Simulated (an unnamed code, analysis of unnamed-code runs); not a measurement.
# The vacancy V_O in YPO4 (I4_1/amd) at charge +1

How does the lattice of YPO4 (I4_1/amd) respond to V_O at charge +1, and which states lie at the filling edge? The model is a cell of 96 host atoms with 1 O taken out.

Program: the unnamed code. Level of theory: plane-wave PAW DFT, LDA; relaxation and single points of a defect supercell at fixed charge in a uniform background. Results are calculated unless marked as measured.

## 1. Starting point

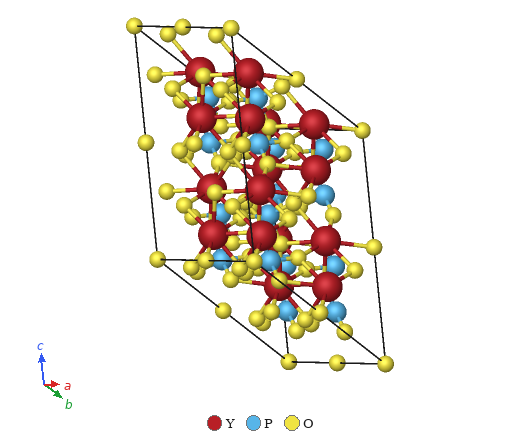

Start, viewed slightly off an axis; yttrium red, phosphorus blue, oxygen yellow. Bonds to atoms that aren't drawn are left out. Some periodic images of atoms are drawn too.

The cell holds 95 atoms: 16 Y, 16 P and 63 O. Cell: a = 11.329 Å, b = 11.329 Å, c = 11.329 Å, α = 106.1°, β = 106.1°, γ = 116.5°. It derives from YPO4 (space group I4_1/amd). Nearest the centre at fractional (0.544, 0.383, 0.338): P51 at 1.54 Å, Y84 at 2.27 Å, Y2 at 2.35 Å, O54 at 2.40 Å, O57 at 2.56 Å, O58 at 2.56 Å, O9 at 2.74 Å, O53 at 2.92 Å. The cell carries charge +1.

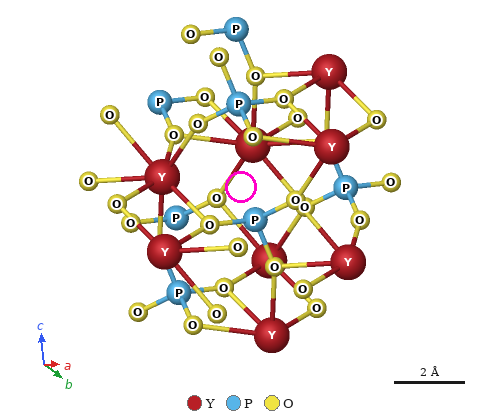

The atoms within 5 Å of the centre. A ring marks the centre wherever it is empty.

Known beforehand: the electronic dielectric constant, (3.21, 3.21, 3.63), and the static one, (8.66, 8.66, 9.87), from a response run on this crystal (DFPT, PBEsol) at that run's own cell.

The cell's shortest repeat is 11.3 Å.

Spin is on, and the cell's moment is fixed at 1 μB.

## 2. Relaxation, LDA

Each atom starts 0.03 Å or so off its site in a random direction: a symmetric start keeps its symmetry, and would miss off-centre moves and Jahn–Teller distortions. Forces are taken at the zone centre alone. The cell holds 1 electron fewer than the neutral one, with a uniform background that keeps it neutral on the whole. The electron count is odd, so at least one spin is unpaired; this run locks the moment at 1 μB.

qp1_M1.relax_smeared/input.yaml

```yaml
crystal:
  lattice:
    - [-3.40600161, 3.40600161, 2.98066011]
    - [3.40600161, -3.40600161, 2.98066011]
    - [3.40600161, 3.40600161, -2.98066011]
  atoms:
    - { symbol: "Y", position: [0.0, 0.0, 0.0] }
    - { symbol: "Y", position: [0.75, 0.25, 0.5] }
    - { symbol: P, position: [0.25, 0.75, 0.5] }
    - { symbol: P, position: [0.5, 0.5, 0.0] }
    - { symbol: O, position: [0.16269246, 0.33892027, 0.82377219] }
    - { symbol: O, position: [0.08892027, 0.76514807, 0.67622781] }
    - { symbol: O, position: [0.08892027, 0.41269246, 0.32377219] }
    - { symbol: O, position: [0.51514807, 0.33892027, 0.17622781] }
    - { symbol: O, position: [0.66107973, 0.48485193, 0.82377219] }
    - { symbol: O, position: [0.58730754, 0.91107973, 0.67622781] }
    - { symbol: O, position: [0.23485193, 0.91107973, 0.32377219] }
    - { symbol: O, position: [0.66107973, 0.83730754, 0.17622781] }
  supercell: [2, 2, 2]
  defects: [{ vacancy: 53 }]
total_charge: 1
basis:
  ecutwfc: 420
  xc_grid: 2
hamiltonian:
  xc: lda
kpoints:
  mp_grid: { grid: [1, 1, 1] }
magnetization:
  spin_polarized: true
  initial_magnetization: 1
  spin_locking: { lock_magnetization: hard }
scf:
  occupations: { method: fermi_dirac, width: 0.01 }
  max_iter: 100
output:
  forces: true
  charged_corrections: { epsilon: [3.21, 3.21, 3.63], static_epsilon: [8.66, 8.66, 9.87] }
relax:
  f_tol: 0.01
  max_steps: 80
  random_displacement: { amplitude: 0.03, seed: 7 }
checkpoint:
  write: "../qp1_M1.relax_smeared.run"
  compress: false
  write_wavefunctions: true
  write_every: 100000
```

Launch:

```
$ dft run input.yaml --threads 4 --pin off --max-ram 7536MiB --backend cpu --events-out ev --progress --plain --runs-dir out
```

Numbers of over 12 decimals in the logs are rounded to 6 here.

Output:

```text
[... repeated set-up lines and file paths are left out, and long positions are rounded to six places ...]
Engine: dft, x86_64-unknown-linux-gnu
Pseudopotentials: kind: paw
Pseudopotential: Y, paw, valence charge 11, recommended cutoff 420 eV (normal), Y.paw
Pseudopotential: P, paw, valence charge 5, recommended cutoff 420 eV (normal), P.paw
Pseudopotential: O, paw, valence charge 6, recommended cutoff 420 eV (normal), O.paw
Functional definition: SPW92
  exchange = slater_x
  correlation = pw_c
Crystal: 95 atoms, lattice volume = 1106.502 Å³
Basis set: ecut = 420 eV, 21583 PW (Γ), exchange–correlation on 160×160×160 points (8 copies of the dense FFT grid, shifted against one another)
Bands: 412, of which v1, the nominal top of the filled ones, is band 317 counted from 1 (316 counted from 0)
Symmetry: 1 space group operations
k-points: 1
Non-local potential: Y, projectors of the file, l = 0: 3, l = 1: 2, l = 2: 2, l = 3: 1
Non-local potential: P, projectors of the file, l = 0: 2, l = 1: 2, l = 2: 2
Non-local potential: O, projectors of the file, l = 0: 2, l = 1: 2, l = 2: 1
PAW form: soft (Blöchl's): semilocal exchange-correlation on the pseudo side does not see the compensation charge
PAW frozen core: Y, regenerated for the run's functional, and the local potential with it (the file was generated under x = pbe(κ = 0.804, μ = 0.219515), c = pbe(β = 0.066725))
PAW frozen core: P, regenerated for the run's functional, and the local potential with it (the file was generated under x = pbe(κ = 0.804, μ = 0.219515), c = pbe(β = 0.066725))
PAW frozen core: O, regenerated for the run's functional, and the local potential with it (the file was generated under x = pbe(κ = 0.804, μ = 0.219515), c = pbe(β = 0.066725))
PAW one-centre angular grid: Y, 590 points (default); XC on 64 Gauss nodes
PAW one-centre angular grid: P, 110 points (default); XC on 64 Gauss nodes
PAW one-centre angular grid: O, 110 points (default); XC on 64 Gauss nodes
Initial density: superposition of atomic densities (chi_scale 0.1, normalization cell, long waves kept (reshape's long-wave potential 0.16 eV rms))
Starting moments: Σ|m| = 1 μB on 95 of 95 sites
Initial wavefunctions: pseudopotential atomic-orbital guess
Functional: x = slater, c = lda
SCF iter   1: F=—  HF=-106713.516952 eV  |F-HF|=—  |Δ(HF+E_count)|=         —  Δρ=4.52e-2 (↑4.44e-2 ↓4.52e-2)  dr2=1.25e2  dr2_m=1.53e-1  M=1.000 μB ∫|m|=1.057 μB  β_m=0.30  ethr=3.10e-3  ⟨swp⟩=7.0  Hψ=3656  notcnv=0  defer=2
preconditioner: auto → Resta (q_TF=auto, 2.486 Å⁻¹)  ε∞=3.8  [insulator: Δε(μ)=1.581 eV  Ē_g=16.294 eV  σ=0.010 eV  W_gap=1.00  n_scr=296 (ndim 8)  ℏωp=27.4 eV  f_vac=0.000  D(μ)=0.00/eV (n_scr^D=0)  ε∞_Penn≈3.8]
spin=Collinear: Resta preconditioning applied to the charge; magnetization (m = ρ↑ − ρ↓) channel mixes plain (no charge-response kernel on spin).
SCF iter   2: F=—  HF=-106687.635726 eV  |F-HF|=—  |Δ(HF+E_count)|=    2.59e1  Δρ=2.75e-2 (↑2.70e-2 ↓2.75e-2)  dr2=4.85e1  dr2_m=9.34e-2  M=1.000 μB ∫|m|=1.045 μB  β_m=0.51  ethr=3.10e-3  ⟨swp⟩=3.0  Hψ=1346  notcnv=0  defer=180
SCF iter   3: F=—  HF=-106672.188564 eV  |F-HF|=—  |Δ(HF+E_count)|=    1.54e1  Δρ=7.65e-3 (↑7.59e-3 ↓7.65e-3)  dr2=2.67e0  dr2_m=1.10e-2  M=1.000 μB ∫|m|=1.095 μB  β_m=0.58  ethr=3.10e-3  ⟨swp⟩=4.0  Hψ=1460  notcnv=0  defer=178
SCF iter   4: F=—  HF=-106671.438280 eV  |F-HF|=—  |Δ(HF+E_count)|=   7.50e-1  Δρ=2.54e-3 (↑2.54e-3 ↓2.52e-3)  dr2=2.91e-1  dr2_m=4.87e-4  M=1.000 μB ∫|m|=1.045 μB  β_m=0.77  ethr=4.22e-4  ⟨swp⟩=4.0  Hψ=1236  notcnv=0  defer=176
SCF iter   5: F=—  HF=-106671.380853 eV  |F-HF|=—  |Δ(HF+E_count)|=   5.74e-2  Δρ=5.86e-4 (↑5.86e-4 ↓5.57e-4)  dr2=1.31e-2  dr2_m=2.36e-5  M=1.000 μB ∫|m|=1.036 μB  β_m=0.89  ethr=4.59e-5  ⟨swp⟩=4.0  Hψ=1109  notcnv=0  defer=176
SCF iter   6: F=—  HF=-106671.382862 eV  |F-HF|=—  |Δ(HF+E_count)|=   2.01e-3  Δρ=4.90e-4 (↑4.77e-4 ↓4.90e-4)  dr2=7.63e-3  dr2_m=1.45e-5  M=1.000 μB ∫|m|=1.034 μB  β_m=0.74  ethr=2.08e-6  ⟨swp⟩=3.0  Hψ=1400  notcnv=0  defer=176
SCF iter   7: F=—  HF=-106671.381183 eV  |F-HF|=—  |Δ(HF+E_count)|=   1.68e-3  Δρ=8.75e-5 (↑8.65e-5 ↓8.75e-5)  dr2=3.30e-4  dr2_m=9.95e-7  M=1.000 μB ∫|m|=1.033 μB  β_m=0.81  ethr=1.21e-6  ⟨swp⟩=3.0  Hψ=1261  notcnv=0  defer=176
SCF iter   8: F=—  HF=-106671.382419 eV  |F-HF|=—  |Δ(HF+E_count)|=   1.24e-3  Δρ=2.90e-5 (↑2.74e-5 ↓2.90e-5)  dr2=3.18e-5  dr2_m=5.34e-8  M=1.000 μB ∫|m|=1.033 μB  β_m=0.80  ethr=5.21e-8  ⟨swp⟩=2.5  Hψ=1296  notcnv=0  defer=176
SCF iter   9: F=—  HF=-106671.382417 eV  |F-HF|=—  |Δ(HF+E_count)|=   1.76e-6  Δρ=1.55e-5 (↑1.45e-5 ↓1.55e-5)  dr2=8.46e-6  dr2_m=2.50e-8  M=1.000 μB ∫|m|=1.033 μB  β_m=0.71  ethr=5.03e-9  ⟨swp⟩=2.5  Hψ=1259  notcnv=0  defer=176
SCF iter  10: F=-106671.382416 eV  HF=-106671.382416 eV  |F-HF|=5.35e-8  |Δ(HF+E_count)|=   1.56e-6  Δρ=3.98e-6 (↑3.83e-6 ↓3.98e-6)  dr2=6.22e-7  dr2_m=2.68e-9  M=1.000 μB ∫|m|=1.033 μB  ethr=3.95e-10  ⟨swp⟩=4.5  Hψ=2428  notcnv=0
SCF 1 converged in 10 iterations: F = -106671.382416 eV  dr2 = 6.22e-7
  greatest PAW one-centre occupation: 0.993 electrons in one spin orbital (limit 2), on the Y atom at site 72 (counted from 0), in its partial waves of l = 0
relax step   1: F+E_penalty+E_count = -106671.38241575 eV  Δ(F+E_penalty+E_count) = +0.000e0 eV  max|allowed force component| = 2.520e0 eV/Å  Δτ_max = 0.0000 Å  (10 SCF iters, dr2 threshold 2.50e-6 eV, accepted)
[... the SCF cycles and remarks between the steps are left out from here to the last step ...]
relax step   2: F+E_penalty+E_count = -106672.37641157 eV  Δ(F+E_penalty+E_count) = -9.940e-1 eV  max|allowed force component| = 1.520e0 eV/Å  Δτ_max = 0.1346 Å  (6 SCF iters, dr2 threshold 1.00e-4 eV, accepted)
relax step   3: F+E_penalty+E_count = -106672.78757519 eV  Δ(F+E_penalty+E_count) = -4.112e-1 eV  max|allowed force component| = 2.368e-1 eV/Å  Δτ_max = 0.0550 Å  (6 SCF iters, dr2 threshold 1.00e-4 eV, accepted)
relax step   4: F+E_penalty+E_count = -106672.79276943 eV  Δ(F+E_penalty+E_count) = -5.194e-3 eV  max|allowed force component| = 1.213e-1 eV/Å  Δτ_max = 0.0134 Å  (6 SCF iters, dr2 threshold 3.51e-6 eV, accepted)
relax step   5: F+E_penalty+E_count = -106672.79363116 eV  Δ(F+E_penalty+E_count) = -8.617e-4 eV  max|allowed force component| = 1.507e-2 eV/Å  Δτ_max = 0.0104 Å  (6 SCF iters, dr2 threshold 9.19e-7 eV, accepted)
SCF iter   1: F=—  HF=-106672.792568 eV  |F-HF|=—  |Δ(HF+E_count)|=         —  Δρ=1.22e-4 (↑1.11e-4 ↓1.22e-4)  dr2=2.93e-4  dr2_m=2.74e-5  M=1.000 μB ∫|m|=1.032 μB  β_m=0.30  ethr=4.63e-7  ⟨swp⟩=5.5  Hψ=2213  notcnv=0  defer=176
SCF iter   2: F=—  HF=-106672.792529 eV  |F-HF|=—  |Δ(HF+E_count)|=   3.94e-5  Δρ=8.53e-5 (↑7.79e-5 ↓8.53e-5)  dr2=1.31e-4  dr2_m=1.39e-5  M=1.000 μB ∫|m|=1.032 μB  β_m=0.60  ethr=4.62e-8  ⟨swp⟩=1.5  Hψ=949  notcnv=0  defer=176
SCF iter   3: F=—  HF=-106672.792497 eV  |F-HF|=—  |Δ(HF+E_count)|=   3.21e-5  Δρ=1.78e-5 (↑1.73e-5 ↓1.78e-5)  dr2=9.01e-6  dr2_m=2.29e-7  M=1.000 μB ∫|m|=1.032 μB  β_m=0.56  ethr=2.07e-8  ⟨swp⟩=2.0  Hψ=1245  notcnv=0  defer=176
SCF iter   4: F=—  HF=-106672.793796 eV  |F-HF|=—  |Δ(HF+E_count)|=   1.30e-3  Δρ=4.20e-6 (↑3.91e-6 ↓4.20e-6)  dr2=6.21e-7  dr2_m=1.24e-8  M=1.000 μB ∫|m|=1.032 μB  β_m=0.70  ethr=1.42e-9  ⟨swp⟩=2.5  Hψ=1204  notcnv=0  defer=176
iter 5 did not close the SCF: its close was put off for a magnetic moment that had not settled (scf_convergence_deferred on its scf_iter line)
SCF iter   5: F=-106672.793796 eV  HF=-106672.793796 eV  |F-HF|=3.31e-8  |Δ(HF+E_count)|=   4.20e-8  Δρ=1.54e-6 (↑1.35e-6 ↓1.54e-6)  dr2=7.61e-8  dr2_m=1.43e-9  M=1.000 μB ∫|m|=1.032 μB  β_m=0.73  ethr=1.58e-11  ⟨swp⟩=4.5  Hψ=2476  notcnv=0
SCF iter   6: F=-106672.793796 eV  HF=-106672.793796 eV  |F-HF|=1.12e-8  |Δ(HF+E_count)|=   3.20e-9  Δρ=7.12e-7 (↑7.12e-7 ↓7.09e-7)  dr2=1.82e-8  dr2_m=1.39e-10  M=1.000 μB ∫|m|=1.032 μB  ethr=1.20e-11  ⟨swp⟩=2.0  Hψ=2234  notcnv=0
SCF 6 converged in 6 iterations: F = -106672.793796 eV  dr2 = 1.82e-8
relax step   6: F+E_penalty+E_count = -106672.79379589 eV  Δ(F+E_penalty+E_count) = -1.647e-4 eV  max|allowed force component| = 3.537e-3 eV/Å  Δτ_max = 0.0054 Å  (6 SCF iters, accepted)
NSCF: frozen V_eff on 1 k-points
the band table was solved once a step of the walk had ended and its energy, with any forces and stress, was formed, with the checks that follow a solve (3502 applications of the Hamiltonian). They found nothing against the state; [...]
SCF converged after 6 iterations
Stability checked in part: among states of this total moment the steps that led to this state did not find it unstable. No probe was made; neither looks for a lower state of another moment (fixed_total_moment; see scf.lower_state_search)
Magnetization: 1.0000 μB (317.0000 up, 316.0000 down)
Absolute magnetization: 1.0363 μB (∫|ρ↑−ρ↓|, with the PAW one-centre terms)
Spin contamination: 0.0011 ħ² per cell (⟨S²⟩ above its minimum at these occupations)
Per-site moments (μB) at R_I (Å): [(0.000135465, 0.932897), (0.00443714, 0.914488), (1.8367431785666225e-5, 0.633756), [... 92 left out ...]
Free energy (F): -106672.793796 eV
Harris-Foulkes:  -106672.793796 eV  (|F-HF|=1.12e-8)
Internal energy: -106672.793796 eV  (E = F + TS)
E sigma→0 (E₀):  -106672.793796 eV
Fermi energy:    8.095664 (↑ 9.873741, ↓ 7.677916) eV
--- Per-component energies (eV) ---
  E_band       = -2303.610540
  E_kinetic    = 17322.208668
  E_local      = -33522.128910  (includes V_loc(G=0)·N_el)
  E_nonlocal   = 4518.761798
  E_hartree    = 11452.576782
  E_xc         = -8369.564103
  E_vxc        = -10124.514058  (∫ρ·V_xc dr)
  E_paw        = -61539.424163  (= ΣΔE_a)
  E_vpaw       = -3403.250208  (= ΣTr[D̂ρ^β])
  E_aug_tail   = 0.162165  (compensation charges beyond the density's cutoff)
  E_ewald      = -36548.643083
  E_core_change = 13.257050  (= ΣΔE_core)
  E_smearing   = -0.000000  (= −TS)
  E_closure    = 0.000000  (closes the sum)
  E_deformation_potential = 16.831621  (in the stress; not in F)
  Σ components = -106672.793796   (vs F -106672.793796, Δ=0.00e0)
--- Forces (eV/Å), atoms counted from 1 ---
  atom   1  Y     -0.00056780    -0.00028210     0.00008515
  atom   2  Y     -0.00197255     0.00018952     0.00176115
  [... 5 atoms left out ...]
  atom   8  O      0.00021156     0.00194530    -0.00062076
  atom   9  O      0.00208289    -0.00002984     0.00166765
  [... 41 atoms left out ...]
  atom  51  P     -0.00279010     0.00029822     0.00307527
  [... 1 atom left out ...]
  atom  53  O      0.00016442    -0.00194463    -0.00047806
  atom  54  O     -0.00153779    -0.00016797    -0.00307613
  [... 2 atoms left out ...]
  atom  57  O      0.00099879    -0.00052799    -0.00125248
  atom  58  O      0.00095300     0.00043871    -0.00146161
  [... 25 atoms left out ...]
  atom  84  Y     -0.00047249    -0.00007506    -0.00088284
  [... 6 atoms left out ...]
  atom  91  O      0.00061039    -0.00044089    -0.00119403
  [... 4 atoms left out ...]
  max |Σ_I F_I| component: 4.17e-5 eV/Å
--- Charged-cell corrections in eV (Makov–Payne, q = +1.000 e, ε = [8.660, 8.660, 9.870]) ---
  F (periodic)     = -106672.793796  (uncorrected; the corrections below are reported, never added to it)
  E_corr1          = +0.221909  (monopole, q²α_M/2ε̄L, of the cell on which ε is isotropic)
  F Makov-Payne    = -106672.571887  (F + E_corr1; no measured alignment; for a localised charge, not one spread in a band: unchecked)
  no potential alignment in this run, which stands beside a crystal: run the host's input off dft write-host-input, and read the two finished runs by dft place-levels (neither reads a slab, a wire or a sheet, whose cell leaves a vacuum)
--- Band table (eV) ---
  k-point 0 ↑: bands = ["-32.9240", "-32.8810", "-32.6401", "-32.6308", [... 404 left out ...] "16.5185", "16.5607", "16.5878", "16.6817"]
  k-point 0 ↓: bands = ["-32.9186", "-32.8752", "-32.6348", "-32.6303", [... 404 left out ...] "16.5262", "16.5776", "16.6162", "16.6860"]
--- Relaxed structure (6 steps of the walk, 6 accepted, 0 SCFs on fresh bases) ---
  F+E_penalty+E_count = -106672.79379589 eV   max|allowed force component| = 3.537e-3 eV/Å
  atoms:
    - { symbol: Y, position: [-0.000227, 0.001403, 0.000885] }
    - { symbol: Y, position: [0.367813, 0.114421, 0.246374] }
    [... 5 atoms left out ...]
    - { symbol: O, position: [0.262944, 0.176459, 0.095483] }
    - { symbol: O, position: [0.336490, 0.247958, 0.411246] }
    [... 41 atoms left out ...]
    - { symbol: P, position: [0.629199, 0.376018, 0.246583] }
    [... 1 atom left out ...]
    - { symbol: O, position: [0.580742, 0.176450, 0.413280] }
    - { symbol: O, position: [0.540114, 0.206508, 0.166162] }
    [... 2 atoms left out ...]
    - { symbol: O, position: [0.795817, 0.454921, 0.337319] }
    - { symbol: O, position: [0.617372, 0.454924, 0.158871] }
    [... 25 atoms left out ...]
    - { symbol: Y, position: [0.498979, 0.508025, 0.508819] }
    [... 6 atoms left out ...]
    - { symbol: O, position: [0.753362, 0.660128, 0.581022] }
    [... 4 atoms left out ...]
```

Elapsed: 2.8 min, on 4 threads of Intel Xeon Platinum 8259CL at 2.50GHz (Skylake/Cascade Lake), shared host; peak memory 2.8 GiB; 9.9 min of CPU time.

The steps of the relaxation:

```csv
step,energy less that of the first step (eV),largest force component (eV/Å)
1,0.0000,2.5204
2,-0.9940,1.5203
3,-1.4052,0.2368
4,-1.4104,0.1213
5,-1.4112,0.0151
6,-1.4114,0.0035
```

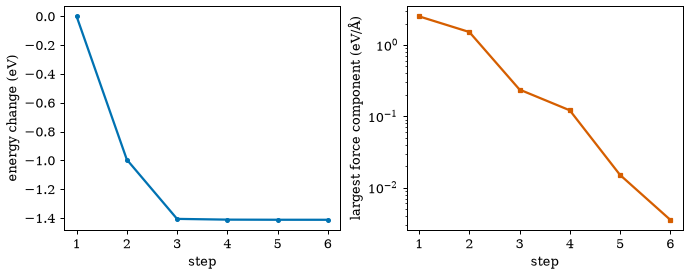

Energy and largest force along the relaxation.

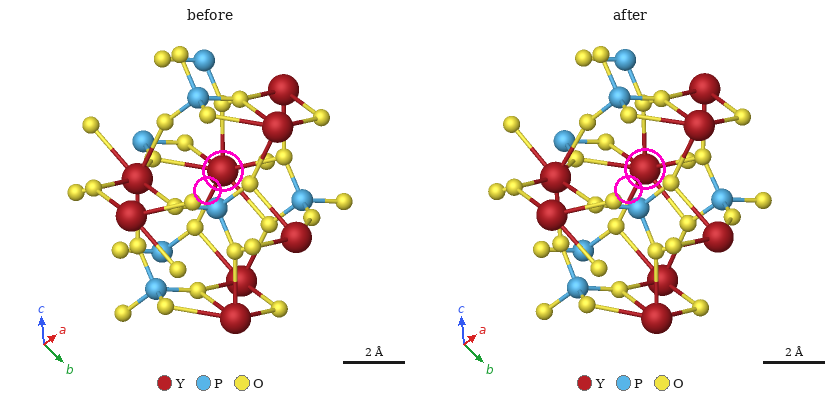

Before and after: the atoms that start within 5 Å of the centre. Y84, which moves most, is ringed if it is among them. A ring with no atom in it marks the empty centre.

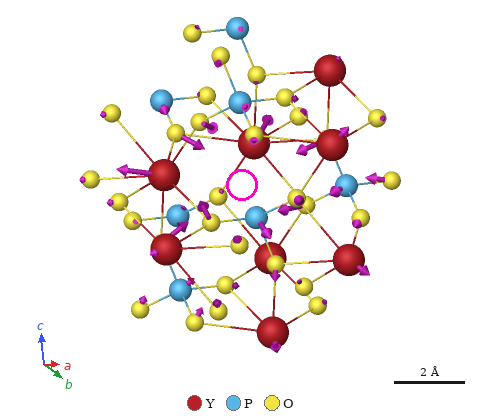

Displacements in the relaxation from the typed sites near the centre, exaggerated, the mean shift taken out; the longest in the cell stands for 0.12 Å. A ring marks the centre wherever it is empty.

The atoms that moved most (Å, from the sites as typed, ahead of the random displacement, the mean shift of all atoms taken out):

```csv
atom,dx,dy,dz,length
Y84,0.119,0.000,-0.011,0.120
Y2,-0.050,0.000,-0.084,0.098
O76,-0.086,0.012,-0.038,0.095
O91,-0.086,-0.012,-0.038,0.094
O8,0.059,0.041,0.030,0.078
O53,0.059,-0.041,0.030,0.078
O54,0.058,0.000,-0.050,0.076
O9,-0.010,0.000,0.072,0.073
```

The largest force component ends at 0.0035 eV/Å, within the tolerance of 0.01 eV/Å. The energy fell by 1.41 eV, counted from the randomly displaced start.

Neighbours of the ideal centre at the end:

```csv
atom,distance (Å)
P51,1.605
O54,2.342
Y84,2.389
Y2,2.447
O57,2.592
O58,2.593
O9,2.672
O91,2.832
O76,2.833
O53,2.848
O8,2.850
```

(Continued in part 2 of 2.)

[Logs are printed without paths, hosts, clocks, repeated set-up lines and the standing remarks that a program may print on its own settings, such as how far it seeks lower states.]

[Hosts, paths, dates, database ids (printed as entryN), source tags and the programs' standing remarks are cut or masked in the printed files.]

[A defect's name tells the site on which it was built; relaxed atoms can leave that site.]

[For some hosts the program warned that the k-mesh of the response run may be too coarse for force constants and the static dielectric constant; such warnings are not shown here.]
